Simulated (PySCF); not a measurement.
# Si3H8: a look at the electrons, part 3 of 3

Aim: take Si3H8 and analyse its density (charges, bond critical points, surface potential), see where an electron leaves and enters and measure its response to a uniform field.

PySCF 2.14.0; Gaussian basis, gas phase.

## 6. Response to an electric field (PBE0/def2-tzvp)

File input.py:

```python
import numpy as np
from pyscf import gto, scf, dft
from pyscf.scf import atom_ks, atom_hf
from scipy.linalg import block_diag

def solve(mol, dm0=None, hcore=None):
    mf = (dft.UKS if mol.spin else dft.RKS)(mol, xc='pbe0')
    mf.grids.level = 3
    mf = mf.density_fit(auxbasis='def2-universal-jkfit')
    mf.conv_tol, mf.max_cycle = 1e-8, 80
    if hcore is not None:
        mf.get_hcore = lambda *args: hcore
    mf.kernel(dm0)
    if not mf.converged:
        mf = mf.newton().run(mf.mo_coeff, mf.mo_occ, max_cycle=30)
    assert mf.converged, 'SCF not converged'
    return mf

mol = gto.M(atom='''
Si    -1.96413    -0.39116     0.00104
Si    -0.00001     0.83322     0.00000
Si     1.96414    -0.39115    -0.00104
H     -2.05348    -1.26499     1.17444
H     -3.18327     0.42073    -0.00975
H     -2.05473    -1.26496    -1.17228
H     -0.00052     1.75285    -1.15165
H      0.00052     1.75283     1.15169
H      3.18328     0.42073     0.00976
H      2.05349    -1.26497    -1.17445
H      2.05473    -1.26500     1.17226
''', basis='def2-tzvp', charge=0, spin=0, verbose=4)
field = np.array([0.004, 0.0, 0.0])  # atomic units
mol.set_common_orig(mol.atom_charges() @ mol.atom_coords() / mol.atom_charges().sum())
mf = solve(mol)
out = dict(dm0=mf.make_rdm1(), d0=mf.dip_moment(unit='AU'), e0=mf.e_tot)
for name, sign in (('p', 1), ('m', -1)):
    h = mf.get_hcore() + sign * np.einsum('x,xij->ij', field, mol.intor('int1e_r'))
    mi = solve(mol, mf.make_rdm1(), h)
    out.update({'dm' + name: mi.make_rdm1(), 'd' + name: mi.dip_moment(unit='AU'), 'e' + name: mi.e_tot})
# spherically averaged free atoms, for the promolecule
atm = atom_ks.get_atm_nrks(mol, xc='pbe0')
pro = block_diag(*[(atm[a[0]][2] * atm[a[0]][3]) @ atm[a[0]][2].T for a in mol._atom])
np.savez('result.npz', pro=pro, **out)
```

Launch:

```console
$ OMP_NUM_THREADS=1 python input.py
```

Log:

```text
[ENV] PYSCF_TMPDIR <dir>
[ENV] PYSCF_MAX_MEMORY 2200
[INPUT] verbose = 4
[INPUT] num. atoms = 11
[INPUT] num. electrons = 50
[INPUT] charge = 0
[INPUT] spin (= nelec alpha-beta = 2S) = 0
[INPUT] symmetry False subgroup None
[INPUT] Mole.unit = angstrom
[INPUT] Symbol           X                Y                Z      unit          X                Y                Z       unit  Magmom
[INPUT]  1 Si    -1.964130000000  -0.391160000000   0.001040000000 AA   -3.711667773042  -0.739185270885   0.001965315170 Bohr   0.0
[INPUT]  2 Si    -0.000010000000   0.833220000000   0.000000000000 AA   -0.000018897261   1.574557601510   0.000000000000 Bohr   0.0
[INPUT]  3 Si     1.964140000000  -0.391150000000  -0.001040000000 AA    3.711686670303  -0.739166373624  -0.001965315170 Bohr   0.0
[INPUT]  4 H     -2.053480000000  -1.264990000000   1.174440000000 AA   -3.880514802272  -2.390484650314   2.219369949734 Bohr   0.0
[INPUT]  5 H     -3.183270000000   0.420730000000  -0.009750000000 AA   -6.015508480544   0.795064472388  -0.018424829715 Bohr   0.0
[INPUT]  6 H     -2.054730000000  -1.264960000000  -1.172280000000 AA   -3.882876959928  -2.390427958530  -2.215288141305 Bohr   0.0
[INPUT]  7 H     -0.000520000000   1.752850000000  -1.151650000000 AA   -0.000982657585   3.312406437444  -2.176303091355 Bohr   0.0
[INPUT]  8 H      0.000520000000   1.752830000000   1.151690000000 AA    0.000982657585   3.312368642921   2.176378680400 Bohr   0.0
[INPUT]  9 H      3.183280000000   0.420730000000   0.009760000000 AA    6.015527377805   0.795064472388   0.018443726976 Bohr   0.0
[INPUT] 10 H      2.053490000000  -1.264970000000  -1.174450000000 AA    3.880533699533  -2.390446855791  -2.219388846995 Bohr   0.0
[INPUT] 11 H      2.054730000000  -1.265000000000   1.172260000000 AA    3.882876959928  -2.390503547575   2.215250346783 Bohr   0.0

nuclear repulsion = 193.826619425273
number of shells = 71
number of NR pGTOs = 253
number of NR cGTOs = 159
basis = def2-tzvp
ecp = {}

******** <class 'pyscf.df.df_jk.DFRKS'> ********
method = DFRKS
initial guess = minao
damping factor = 0
level_shift factor = 0
DIIS = <class 'pyscf.scf.diis.CDIIS'>
diis_start_cycle = 1
diis_space = 8
diis_damp = 0
SCF conv_tol = 1e-08
SCF conv_tol_grad = None
SCF max_cycles = 80
direct_scf = False
XC library pyscf.dft.libxc version 7.0.0
    S. Lehtola, C. Steigemann, M. J.T. Oliveira, and M. A.L. Marques.,  SoftwareX 7, 1–5 (2018)
XC functionals = pbe0
    C. Adamo and V. Barone.,  J. Chem. Phys. 110, 6158 (1999)
    M. Ernzerhof and G. E. Scuseria.,  J. Chem. Phys. 110, 5029 (1999)
radial grids:
    Treutler-Ahlrichs [JCP 102, 346 (1995); DOI:10.1063/1.469408] (M4) radial grids

becke partition: Becke, JCP 88, 2547 (1988); DOI:10.1063/1.454033
pruning grids: <function nwchem_prune at 0x787a5445b600>
grids dens level: 3
symmetrized grids: False
atomic radii adjust function: <function treutler_atomic_radii_adjust at 0x787a5445bba0>
small_rho_cutoff = 0
Set gradient conv threshold to 0.0001
Initial guess from minao.
tot grids = 136008
******** <class 'pyscf.df.df.DF'> ********
auxbasis = def2-universal-jkfit
init E= -872.635639849217
  HOMO = -0.310225673827285  LUMO = -0.0521705083874728  gap/eV = 7.02204
cycle= 1 E= -872.913672343412  delta_E= -0.278  |g|= 0.159  |ddm|= 2.26
  HOMO = -0.311256997925476  LUMO = -0.0211878849195681  gap/eV = 7.89318
cycle= 2 E= -872.917631329894  delta_E= -0.00396  |g|= 0.0745  |ddm|= 0.163
  HOMO = -0.302485150458322  LUMO = -0.0144530867446591  gap/eV = 7.83775
cycle= 3 E= -872.918660795871  delta_E= -0.00103  |g|= 0.0213  |ddm|= 0.0674
  HOMO = -0.307932985509391  LUMO = -0.0182912460300528  gap/eV = 7.88155
cycle= 4 E= -872.918819166462  delta_E= -0.000158  |g|= 0.00496  |ddm|= 0.025
  HOMO = -0.307169479630868  LUMO = -0.0176868993431523  gap/eV = 7.87722
cycle= 5 E= -872.918828367864  delta_E= -9.2e-06  |g|= 0.000489  |ddm|= 0.00546
  HOMO = -0.307061058767403  LUMO = -0.0175873987231068  gap/eV = 7.87698
cycle= 6 E= -872.918828427401  delta_E= -5.95e-08  |g|= 9.72e-05  |ddm|= 0.000544
  HOMO = -0.307074349535855  LUMO = -0.0175933999135509  gap/eV = 7.87718
cycle= 7 E= -872.918828430308  delta_E= -2.91e-09  |g|= 1.2e-05  |ddm|= 0.000122
  HOMO = -0.307072988575392  LUMO = -0.0175929597231335  gap/eV = 7.87715
Extra cycle  E= -872.918828430341  delta_E= -3.34e-11  |g|= 8.66e-06  |ddm|= 2.16e-05
converged SCF energy = -872.918828430341
Dipole moment(X, Y, Z, A.U.): -0.00002,  0.05108, -0.00001

******** <class 'pyscf.df.df_jk.DFRKS'> ********
method = DFRKS
initial guess = minao
damping factor = 0
level_shift factor = 0
DIIS = <class 'pyscf.scf.diis.CDIIS'>
diis_start_cycle = 1
diis_space = 8
diis_damp = 0
SCF conv_tol = 1e-08
SCF conv_tol_grad = None
SCF max_cycles = 80
direct_scf = False
XC library pyscf.dft.libxc version 7.0.0
    S. Lehtola, C. Steigemann, M. J.T. Oliveira, and M. A.L. Marques.,  SoftwareX 7, 1–5 (2018)
XC functionals = pbe0
    C. Adamo and V. Barone.,  J. Chem. Phys. 110, 6158 (1999)
    M. Ernzerhof and G. E. Scuseria.,  J. Chem. Phys. 110, 5029 (1999)
radial grids:
    Treutler-Ahlrichs [JCP 102, 346 (1995); DOI:10.1063/1.469408] (M4) radial grids

becke partition: Becke, JCP 88, 2547 (1988); DOI:10.1063/1.454033
pruning grids: <function nwchem_prune at 0x787a5445b600>
grids dens level: 3
symmetrized grids: False
atomic radii adjust function: <function treutler_atomic_radii_adjust at 0x787a5445bba0>
small_rho_cutoff = 0
Overwritten attributes  get_hcore  of <class 'pyscf.df.df_jk.DFRKS'>
Set gradient conv threshold to 0.0001
tot grids = 136008
******** <class 'pyscf.df.df.DF'> ********
auxbasis = def2-universal-jkfit
init E= -872.918828366104
  HOMO = -0.305103287298916  LUMO = -0.0190250702072863  gap/eV = 7.78458
cycle= 1 E= -872.919550277224  delta_E= -0.000722  |g|= 0.0175  |ddm|= 0.126
  HOMO = -0.306843373711008  LUMO = -0.0181696224685552  gap/eV = 7.85521
cycle= 2 E= -872.919614194979  delta_E= -6.39e-05  |g|= 0.0145  |ddm|= 0.0345
  HOMO = -0.306344093812552  LUMO = -0.0183892932808565  gap/eV = 7.83565
cycle= 3 E= -872.919704250102  delta_E= -9.01e-05  |g|= 0.00196  |ddm|= 0.0157
  HOMO = -0.306366559417567  LUMO = -0.0183833313863193  gap/eV = 7.83642
cycle= 4 E= -872.919705289603  delta_E= -1.04e-06  |g|= 0.000154  |ddm|= 0.00169
  HOMO = -0.306362095315208  LUMO = -0.0183831453172552  gap/eV = 7.83631
cycle= 5 E= -872.919705296883  delta_E= -7.28e-09  |g|= 2.69e-05  |ddm|= 0.000223
  HOMO = -0.306364097706652  LUMO = -0.0183824298443387  gap/eV = 7.83638
Extra cycle  E= -872.91970529714  delta_E= -2.57e-10  |g|= 1.13e-05  |ddm|= 4.62e-05
converged SCF energy = -872.91970529714
Dipole moment(X, Y, Z, A.U.):  0.43860,  0.05109,  0.00029

******** <class 'pyscf.df.df_jk.DFRKS'> ********
method = DFRKS
initial guess = minao
damping factor = 0
level_shift factor = 0
DIIS = <class 'pyscf.scf.diis.CDIIS'>
diis_start_cycle = 1
diis_space = 8
diis_damp = 0
SCF conv_tol = 1e-08
SCF conv_tol_grad = None
SCF max_cycles = 80
direct_scf = False
XC library pyscf.dft.libxc version 7.0.0
    S. Lehtola, C. Steigemann, M. J.T. Oliveira, and M. A.L. Marques.,  SoftwareX 7, 1–5 (2018)
XC functionals = pbe0
    C. Adamo and V. Barone.,  J. Chem. Phys. 110, 6158 (1999)
    M. Ernzerhof and G. E. Scuseria.,  J. Chem. Phys. 110, 5029 (1999)
radial grids:
    Treutler-Ahlrichs [JCP 102, 346 (1995); DOI:10.1063/1.469408] (M4) radial grids

becke partition: Becke, JCP 88, 2547 (1988); DOI:10.1063/1.454033
pruning grids: <function nwchem_prune at 0x787a5445b600>
grids dens level: 3
symmetrized grids: False
atomic radii adjust function: <function treutler_atomic_radii_adjust at 0x787a5445bba0>
small_rho_cutoff = 0
Set gradient conv threshold to 0.0001
tot grids = 136008
******** <class 'pyscf.df.df.DF'> ********
auxbasis = def2-universal-jkfit
init E= -872.918828494578
  HOMO = -0.30510470990769  LUMO = -0.0190249291034714  gap/eV = 7.78463
cycle= 1 E= -872.919550405801  delta_E= -0.000722  |g|= 0.0175  |ddm|= 0.126
  HOMO = -0.30684411322164  LUMO = -0.018169637835161  gap/eV = 7.85523
cycle= 2 E= -872.919614323713  delta_E= -6.39e-05  |g|= 0.0145  |ddm|= 0.0345
  HOMO = -0.30634515464174  LUMO = -0.0183892402814845  gap/eV = 7.83568
cycle= 3 E= -872.919704378777  delta_E= -9.01e-05  |g|= 0.00196  |ddm|= 0.0157
  HOMO = -0.306367601774163  LUMO = -0.0183832852159753  gap/eV = 7.83645
cycle= 4 E= -872.919705418277  delta_E= -1.04e-06  |g|= 0.000154  |ddm|= 0.00169
  HOMO = -0.306363137729265  LUMO = -0.018383095354082  gap/eV = 7.83634
cycle= 5 E= -872.919705425556  delta_E= -7.28e-09  |g|= 2.69e-05  |ddm|= 0.000223
  HOMO = -0.306365143262214  LUMO = -0.0183823832112182  gap/eV = 7.83641
Extra cycle  E= -872.919705425811  delta_E= -2.55e-10  |g|= 1.13e-05  |ddm|= 4.62e-05
converged SCF energy = -872.919705425811
Dipole moment(X, Y, Z, A.U.): -0.43863,  0.05109, -0.00030
Spherically averaged atomic KS for {'H', 'Si'}

******** <class 'pyscf.scf.atom_ks.AtomSphAverageRKS'> ********
method = AtomSphAverageRKS
initial guess = vsap
damping factor = 0
level_shift factor = 0
diis_start_cycle = 1
diis_space = 12
SCF conv_tol = 1e-09
SCF conv_tol_grad = None
SCF max_cycles = 50
direct_scf = True
direct_scf_tol = 1e-13
XC library pyscf.dft.libxc version 7.0.0
    S. Lehtola, C. Steigemann, M. J.T. Oliveira, and M. A.L. Marques.,  SoftwareX 7, 1–5 (2018)
XC functionals = pbe0
    C. Adamo and V. Barone.,  J. Chem. Phys. 110, 6158 (1999)
    M. Ernzerhof and G. E. Scuseria.,  J. Chem. Phys. 110, 5029 (1999)
radial grids:
    Treutler-Ahlrichs [JCP 102, 346 (1995); DOI:10.1063/1.469408] (M4) radial grids

becke partition: Becke, JCP 88, 2547 (1988); DOI:10.1063/1.454033
pruning grids: <function nwchem_prune at 0x787a5445b600>
grids dens level: 3
symmetrized grids: False
atomic radii adjust function: <function treutler_atomic_radii_adjust at 0x787a5445bba0>
User specified grid scheme (100, 434)
small_rho_cutoff = 0
Set gradient conv threshold to 3.16228e-05
tot grids = 24008
init E= -95.3369632218223
cycle= 1 E= -95.3430488440835  delta_E= -0.00609  |g|=    0  |ddm|= 0.194
cycle= 2 E= -95.3434771404567  delta_E= -0.000428  |g|=    0  |ddm|= 0.0854
cycle= 3 E= -95.343596240788  delta_E= -0.000119  |g|=    0  |ddm|= 0.0394
cycle= 4 E= -95.3436225231282  delta_E= -2.63e-05  |g|=    0  |ddm|= 0.0207
cycle= 5 E= -95.3436303166929  delta_E= -7.79e-06  |g|=    0  |ddm|= 0.0104
cycle= 6 E= -95.3436318180443  delta_E= -1.5e-06  |g|=    0  |ddm|= 0.00502
cycle= 7 E= -95.3436322637727  delta_E= -4.46e-07  |g|=    0  |ddm|= 0.00252
cycle= 8 E= -95.3436323494054  delta_E= -8.56e-08  |g|=    0  |ddm|= 0.0012
cycle= 9 E= -95.3436323748282  delta_E= -2.54e-08  |g|=    0  |ddm|= 0.000603
cycle= 10 E= -95.343632379712  delta_E= -4.88e-09  |g|=    0  |ddm|= 0.000288
cycle= 11 E= -95.3436323815071  delta_E= -1.8e-09  |g|=    0  |ddm|= 8.47e-05
cycle= 12 E= -95.343632381542  delta_E= -3.48e-11  |g|=    0  |ddm|= 1.02e-05
Extra cycle  E= -95.3436323815438  delta_E= -1.82e-12  |g|=    0  |ddm|= 6.21e-06
Atomic HF for atom  Si  converged. SCF energy = -95.3436323815438

******** <class 'pyscf.scf.atom_ks.AtomSphAverageRKS'> ********
method = AtomSphAverageRKS
initial guess = vsap
damping factor = 0
level_shift factor = 0
diis_start_cycle = 1
diis_space = 12
SCF conv_tol = 1e-09
SCF conv_tol_grad = None
SCF max_cycles = 50
direct_scf = True
direct_scf_tol = 1e-13
XC library pyscf.dft.libxc version 7.0.0
    S. Lehtola, C. Steigemann, M. J.T. Oliveira, and M. A.L. Marques.,  SoftwareX 7, 1–5 (2018)
XC functionals = pbe0
    C. Adamo and V. Barone.,  J. Chem. Phys. 110, 6158 (1999)
    M. Ernzerhof and G. E. Scuseria.,  J. Chem. Phys. 110, 5029 (1999)
radial grids:
    Treutler-Ahlrichs [JCP 102, 346 (1995); DOI:10.1063/1.469408] (M4) radial grids

becke partition: Becke, JCP 88, 2547 (1988); DOI:10.1063/1.454033
pruning grids: <function nwchem_prune at 0x787a5445b600>
grids dens level: 3
symmetrized grids: False
atomic radii adjust function: <function treutler_atomic_radii_adjust at 0x787a5445bba0>
User specified grid scheme (100, 434)
small_rho_cutoff = 0
Set gradient conv threshold to 3.16228e-05
tot grids = 26240
init E= 193.401896423527
cycle= 1 E= 193.391221254279  delta_E= -0.0107  |g|=    0  |ddm|= 0.281
cycle= 2 E= 193.39116325727  delta_E= -5.8e-05  |g|=    0  |ddm|= 0.0157
cycle= 3 E= 193.391162815523  delta_E= -4.42e-07  |g|=    0  |ddm|= 0.00174
cycle= 4 E= 193.391162812251  delta_E= -3.27e-09  |g|=    0  |ddm|= 0.000124
cycle= 5 E= 193.391162812232  delta_E= -1.94e-11  |g|=    0  |ddm|= 6.32e-06
Extra cycle  E= 193.391162812227  delta_E= -5.06e-12  |g|=    0  |ddm|= 5.82e-06
Atomic HF for atom  H  converged. SCF energy = 193.391162812227
```

Run time: 35 s. Hardware: 1 thread of Intel Xeon Platinum 8259CL at 2.50GHz (Skylake/Cascade Lake), shared host; peak memory 0.73 GiB.

## 7. Analysis of result.npz

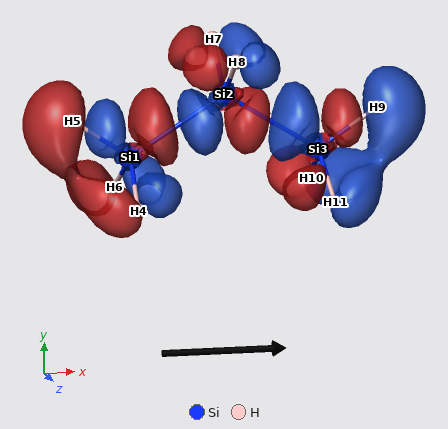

Change of the electron density in a uniform field of 0.21 V/Å along +x (arrow), surfaces at ±0.002 e/Å³ (red: gain, blue: loss).

**How large is the response?**

The induced dipole is 1.11 D (along the field); α along this axis, from the fields in both directions, is 110 bohr³ (16.2 Å³).

**Which atoms gain and lose the most charge?**

Electrons gather most on H5 (Hirshfeld charge changes by −0.013 e) and leave H9 most (+0.013 e); 0.079 electrons are displaced in all.

## 8. Results

This closing draws on all 3 parts.

| quantity | value |
| --- | --- |
| dipole moment (PBE0/def2-tzvp) | 0.13 D |
| HOMO, LUMO (PBE0/def2-tzvp) | -8.36, -0.48 eV |
| vertical ionisation energy (PBE0/def2-tzvp) | 10.20 eV |
| polarisability along the field (PBE0/def2-tzvp) | 109.7 bohr³ |

In words: At PBE0/def2-tzvp: The highest Hirshfeld charge is on Si1 and Si3 (+0.21 e), the lowest on H4, H6, H10 and H11 (−0.07 e). The ionisation energy from two SCF runs, 10.20 eV, lies 1.8 eV above −ε(HOMO) = 8.36 eV of the same level, PBE0/def2-tzvp, since self-interaction lifts this functional's HOMO. The geometry was not optimised at these levels.
